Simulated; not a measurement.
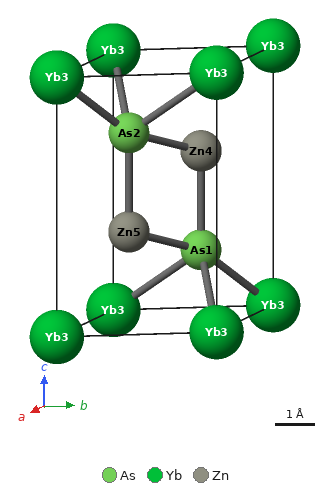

Figure 1. The input geometry (ball-and-stick view of the cell of the calculation, seen slightly off an axis; atoms are numbered from 1 in the order of the input).

Run report: YbZn₂As₂, single-point calculation

The run: single-point calculation of YbZn₂As₂ (P-3m1, 5 atoms in the cell). Method and program: DFT, PBE, plane waves, PAW, Ueff = 6 eV on Yb f, no spin polarisation.

The structure derives from a Materials Project entry. Figures and captions count atoms from 1; the log counts them from 0 in places.

## The input
```yaml
crystal:
  lattice:
    - [4.2059275786, -2.9e-09, 0.0]
    - [-2.1029637868, 3.642440131, 0.0]
    - [0.0, 0.0, 6.84732281]
  atoms:
    - { symbol: As, position: [0.3333333333, 0.6666666667, 0.2542158536] }
    - { symbol: As, position: [0.6666666667, 0.3333333333, 0.7457841464] }
    - { symbol: Yb, position: [0.0, 0.0, 0.0] }
    - { symbol: Zn, position: [0.3333333333, 0.6666666667, 0.6357567601] }
    - { symbol: Zn, position: [0.6666666667, 0.3333333333, 0.3642432399] }
  symmetry: { detect: false }
basis:
  ecutwfc: 420
kpoints:
  mp_grid: { grid: [9, 9, 6] }
hamiltonian:
  xc: pbe
  hubbard: { sites: [{ species: Yb, l: f, u_eff: 6.0 }], double_counting: fll }
scf:
  occupations: { method: gaussian, width: 0.05 }
output:
  forces: true
  eigenvalues: true
  stress: true
```

Machine: 8 threads of Intel Xeon (Granite Rapids), 64 GiB of memory available, shared host.

Command:
```bash
dft run input.yaml --threads 8 --pin off --max-ram 14336MiB --backend cpu --events-out ev --progress --plain --runs-dir out
```

## The program's output
```
As: projections on atomic orbitals take those of the free atom [Ar] 3d10 4s2 4p3, of charge +0.00 (hamiltonian.pseudopotentials.projection_atoms); the dataset's partial waves leave at most 1.7e-6 of an orbital's norm unspanned inside its sphere
Yb: projections on atomic orbitals take those of the free atom [Kr 4d10] 4f14 5s2 5p6 5d0 6s2, of charge +0.00 (hamiltonian.pseudopotentials.projection_atoms); the dataset's partial waves leave at most 1.5e-4 of an orbital's norm unspanned inside its sphere
Zn: projections on atomic orbitals take those of the free atom [Ar] 3d10 4s2, of charge +0.00 (hamiltonian.pseudopotentials.projection_atoms); the dataset's partial waves leave at most 6.8e-7 of an orbital's norm unspanned inside its sphere
Engine: dft, x86_64-unknown-linux-gnu
Pseudopotentials: kind: paw
Pseudopotential: As, paw, valence charge 15, recommended cutoff 420 eV (normal), As.paw
Pseudopotential: Yb, paw, valence charge 24, recommended cutoff 420 eV (normal), Yb.paw
Pseudopotential: Zn, paw, valence charge 12, recommended cutoff 420 eV (normal), Zn.paw
Functional definition: PBE
  parameter kappa = 0.804
  parameter beta = 0.06672455060314922
  exchange = pbe_x(kappa = kappa, mu = beta*pi^2/3)
  correlation = pbe_c(beta = beta)
Crystal: 5 atoms, lattice volume = 104.900 Å³
Basis set: ecut = 420 eV, 1997 PW (Γ), exchange–correlation on 60×60×96 points (8 copies of the dense FFT grid, shifted against one another)
Bands: 47, of which v1, the nominal top of the filled ones, is band 39 counted from 1 (38 counted from 0)
Symmetry: 1 space group operations
k-points: 244 of 486 (time reversal used)
Non-local potential: As, projectors of the file, l = 0: 2, l = 1: 2, l = 2: 3, l = 3: 1
Non-local potential: Yb, projectors of the file, l = 0: 3, l = 1: 2, l = 2: 2, l = 3: 3
Non-local potential: Zn, projectors of the file, l = 0: 2, l = 1: 2, l = 2: 3, l = 3: 1
PAW form: soft (Blöchl's): semilocal exchange-correlation on the pseudo side does not see the compensation charge
PAW one-centre angular grid: As, 590 points (default); XC on 64 Gauss nodes
PAW one-centre angular grid: Yb, 590 points (default); XC on 64 Gauss nodes
PAW one-centre angular grid: Zn, 590 points (default); XC on 64 Gauss nodes
Initial density: superposition of atomic densities (chi_scale 0.1, normalization cell, long waves of neutral atoms under a Hubbard term (reshape's long-wave potential 0.11 eV rms, cloud 2.41 Å wide))
Initial wavefunctions: pseudopotential atomic-orbital guess
Functional: x = pbe(κ = 0.804, μ = 0.2195149727645171), c = pbe(β = 0.06672455060314922)
iter 1 solved again at ethr=2.71e-3 eV; its pass at ethr=3.10e-3 eV (dr2=2.12e0 eV) is discarded
SCF iter   1: F=—  HF=-30148.732012 eV  |F-HF|=—  |Δ(HF+E_count)|=         —  Δρ=4.48e-2  dr2=2.10e0  ethr=2.71e-3  ⟨swp⟩=1.0  Hψ=55599  notcnv=0
preconditioner: auto → Resta (q_TF=auto, 2.597 Å⁻¹)  ε∞=7.0  [insulator: Δε(μ)=0.326 eV  Ē_g=11.058 eV  σ=0.050 eV  W_gap=1.00  n_scr=34 (ndim 8)  ℏωp=27.1 eV  f_vac=0.017  D(μ)=0.00/eV (n_scr^D=0)  ε∞_Penn≈7.0]
SCF iter   2: F=—  HF=-30148.566750 eV  |F-HF|=—  |Δ(HF+E_count)|=   1.65e-1  Δρ=2.09e-2  dr2=3.20e-1  ethr=2.69e-3  ⟨swp⟩=4.3  Hψ=26239  notcnv=0
SCF iter   3: F=—  HF=-30148.352010 eV  |F-HF|=—  |Δ(HF+E_count)|=   2.15e-1  Δρ=1.98e-2  dr2=4.19e-1  ethr=4.11e-4  ⟨swp⟩=3.0  Hψ=28539  notcnv=0  defer=626
SCF iter   4: F=—  HF=-30148.277660 eV  |F-HF|=—  |Δ(HF+E_count)|=   7.43e-2  Δρ=8.08e-3  dr2=7.10e-2  ethr=4.11e-4  ⟨swp⟩=3.0  Hψ=24197  notcnv=0  defer=653
SCF iter   5: F=—  HF=-30148.271867 eV  |F-HF|=—  |Δ(HF+E_count)|=   5.79e-3  Δρ=2.67e-3  dr2=9.33e-3  ethr=9.11e-5  ⟨swp⟩=2.0  Hψ=21643  notcnv=0  defer=653
SCF iter   6: F=—  HF=-30148.270792 eV  |F-HF|=—  |Δ(HF+E_count)|=   1.07e-3  Δρ=1.42e-3  dr2=1.65e-3  ethr=1.20e-5  ⟨swp⟩=2.0  Hψ=22624  notcnv=0  defer=653
SCF iter   7: F=—  HF=-30148.270742 eV  |F-HF|=—  |Δ(HF+E_count)|=   5.02e-5  Δρ=3.83e-4  dr2=2.43e-4  ethr=2.12e-6  ⟨swp⟩=2.0  Hψ=18047  notcnv=0  defer=653
SCF iter   8: F=—  HF=-30148.270949 eV  |F-HF|=—  |Δ(HF+E_count)|=   2.07e-4  Δρ=2.32e-4  dr2=9.99e-5  ethr=3.11e-7  ⟨swp⟩=2.0  Hψ=20288  notcnv=0  defer=653
SCF iter   9: F=—  HF=-30148.271057 eV  |F-HF|=—  |Δ(HF+E_count)|=   1.08e-4  Δρ=9.25e-5  dr2=1.25e-5  ethr=1.28e-7  ⟨swp⟩=2.0  Hψ=20325  notcnv=0  defer=653
SCF iter  10: F=—  HF=-30148.271064 eV  |F-HF|=—  |Δ(HF+E_count)|=   7.63e-6  Δρ=2.37e-5  dr2=9.26e-7  ethr=1.60e-8  ⟨swp⟩=2.1  Hψ=20363  notcnv=0  defer=653
SCF iter  11: F=—  HF=-30148.271066 eV  |F-HF|=—  |Δ(HF+E_count)|=   1.33e-6  Δρ=1.12e-5  dr2=1.36e-7  ethr=1.19e-9  ⟨swp⟩=2.1  Hψ=19430  notcnv=0  defer=653
SCF iter  12: F=-30148.271066 eV  HF=-30148.271066 eV  |F-HF|=8.20e-8  |Δ(HF+E_count)|=   7.82e-8  Δρ=5.65e-6  dr2=2.71e-8  ethr=1.28e-10  ⟨swp⟩=12.2  Hψ=64356  notcnv=0
SCF 1 converged in 12 iterations: F = -30148.271066 eV  dr2 = 2.71e-8
  greatest PAW one-centre occupation: 0.999 electrons in one spin orbital (limit 2), on the As atom at site 1 (counted from 0), in its partial waves of l = 2
```

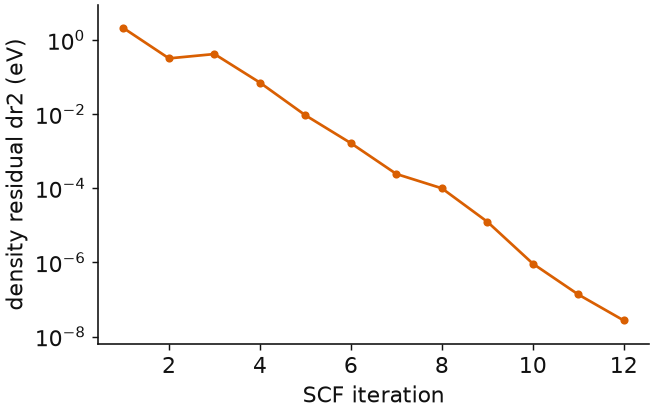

Figure 2. Convergence of the self-consistent field: density residual dr2 against the SCF iteration. The residual falls almost steadily, with no more than small rises.

```
SCF converged after 12 iterations
Free energy (F): -30148.271066 eV
Harris-Foulkes:  -30148.271066 eV  (|F-HF|=8.20e-8)
Internal energy: -30148.270890 eV  (E = F + TS)
E sigma→0 (E₀):  -30148.270978 eV
Entropy (-TS):   -0.000176 eV (-0.035 meV/atom)
Fermi energy:    11.079227 eV
--- Per-component energies (eV) ---
  E_band       = -342.896958
  E_kinetic    = 823.260746
  E_local      = -12788.836138  (includes V_loc(G=0)·N_el)
  E_nonlocal   = 447.642959
  E_hartree    = 5953.504711
  E_xc         = -596.542863
  E_vxc        = -466.541978  (∫ρ·V_xc dr)
  E_hubbard    = 0.135398  (on-site DFT+U / exact-exchange correction)
  E_vhub       = -41.593382  (the Hubbard potential's part of the band-sum identity)
  E_paw        = -14686.840003  (= ΣΔE_a)
  E_vpaw       = -223.855052  (= ΣTr[D̂ρ^β])
  E_aug_tail   = -0.000644  (compensation charges beyond the density's cutoff)
  E_ewald      = -9300.595055
  E_smearing   = -0.000176  (= −TS)
  E_closure    = 0.000000  (closes the sum)
  Σ components = -30148.271066   (vs F -30148.271066, Δ=0.00e0)
--- Forces (eV/Å), atoms counted from 1 ---
  atom   1  As     0.00000002    -0.00000001     0.09485692
  atom   2  As    -0.00000001     0.00000001    -0.09485915
  atom   3  Yb    -0.00000001    -0.00000002    -0.00000574
  atom   4  Zn     0.00000001    -0.00000000    -0.04534033
  atom   5  Zn    -0.00000001     0.00000000     0.04534838
  max |Σ_I F_I| component: 7.61e-8 eV/Å
--- Stress (GPa, compression-positive) ---
        0.209477      -0.000000       0.000000
       -0.000000       0.209477      -0.000000
        0.000000      -0.000000       1.715149
  P = ⅓ Tr σ = 0.7114 GPa (7.114 kbar)
--- Band table (eV; the first three rows and the last of 244) ---
  k-point 0: bands = ["-39.3494", "-24.3017", "-24.3017", "-24.3016", "-24.3016", "-24.2864", "-24.2864", "-24.2860", "-24.2860", "-24.2858", "-24.2857", "-11.9773", "-11.8690", "-11.8690", "-1.3303", "-0.0971", "3.2997", "3.2997", "3.3495", "3.3495", "3.5498", "3.5498", "3.5903", "3.6362", "3.7460", "3.7460", "5.2796", "9.0072", "9.0731", "9.0731", "9.1914", "9.2059", "9.2059", "9.2275", "9.2275", "9.2833", "10.9542", "10.9542", "11.0728", "11.1335", "11.5891", "13.2248", "13.5772", "13.5772", "14.7315", "14.7315", "15.1692"]
  k-point 1: bands = ["-39.3494", "-24.3018", "-24.3018", "-24.3015", "-24.3015", "-24.2864", "-24.2864", "-24.2860", "-24.2860", "-24.2858", "-24.2857", "-11.9774", "-11.8690", "-11.8690", "-1.2674", "-0.1945", "3.2972", "3.2972", "3.3510", "3.3510", "3.4986", "3.5517", "3.5517", "3.6519", "3.7446", "3.7446", "5.5585", "8.9762", "9.0284", "9.0284", "9.1873", "9.2270", "9.2270", "9.2833", "9.3209", "9.3209", "10.2439", "10.7882", "10.7882", "11.1278", "12.2128", "13.5303", "13.6316", "13.6316", "14.6581", "14.6581", "15.5514"]
  k-point 2: bands = ["-39.3494", "-24.3018", "-24.3018", "-24.3015", "-24.3015", "-24.2863", "-24.2863", "-24.2861", "-24.2861", "-24.2858", "-24.2857", "-11.9777", "-11.8690", "-11.8690", "-1.0942", "-0.4348", "3.2926", "3.2926", "3.3539", "3.3539", "3.3837", "3.5554", "3.5554", "3.6557", "3.7420", "3.7420", "6.1821", "8.7333", "8.9895", "8.9895", "9.1727", "9.2288", "9.2288", "9.2833", "9.4831", "9.5511", "9.5511", "10.4321", "10.4321", "11.1319", "12.4721", "13.5868", "13.5868", "14.4888", "15.0085", "15.0086", "16.0094"]
  k-point 243: bands = ["-39.3476", "-24.3017", "-24.3015", "-24.3012", "-24.3010", "-24.2865", "-24.2865", "-24.2863", "-24.2859", "-24.2854", "-24.2853", "-11.9610", "-11.9513", "-11.8965", "-0.3608", "0.1070", "3.3763", "3.4094", "3.4323", "3.4545", "3.5155", "3.5518", "3.5707", "3.6493", "3.7242", "3.8392", "5.4843", "6.0675", "7.6958", "7.8338", "8.7957", "9.0156", "9.2145", "9.2206", "9.2448", "9.2520", "9.2723", "9.4183", "9.6768", "12.2507", "13.0501", "13.7449", "14.5520", "15.1275", "15.5891", "16.3948", "17.3528"]
Occupation matrices written to [file]
```

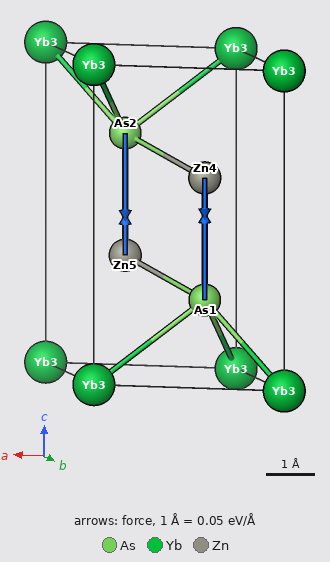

Figure 3. Forces on the atoms as blue arrows (ball-and-stick view of the cell of the calculation, seen at an oblique angle; atoms are numbered from 1 in the order of the input). The largest act on As1, As2 (0.09 eV/Å); Zn4, Zn5 (0.05 eV/Å). The geometry is not a stationary point of this energy.

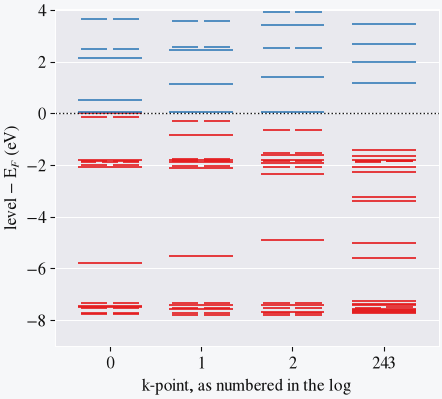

Figure 4. Kohn–Sham levels near the Fermi level (dotted) at the few k-points that the log prints; levels within 0.02 eV of each other stand side by side. Among these points the highest filled and lowest empty levels are 0.05 eV apart, which is the gap on the mesh.

## Results in brief

```tsv
quantity	value
outcome	converged
space group (tolerance 0.01 Å)	P-3m1 (164)
electrons treated	78
free energy	−30148.2711 eV
Fermi energy	11.079 eV
gap on the k-point mesh	0.05 eV
pressure	0.71 GPa
largest force (length of the vector)	0.095 eV/Å
wall time	18 s (CPU time 2.1 min)
peak memory	1.7 GiB
```

Settings chosen away from the usual ones: hamiltonian.hubbard set to {"sites": [{"species": "Yb", "l": "f", "u_eff": 6.0}], "double_counting": "fll"}; crystal.symmetry set to {"detect": false}. DFT+U on an f shell has many self-consistent states, and spin–orbit coupling is left out here.
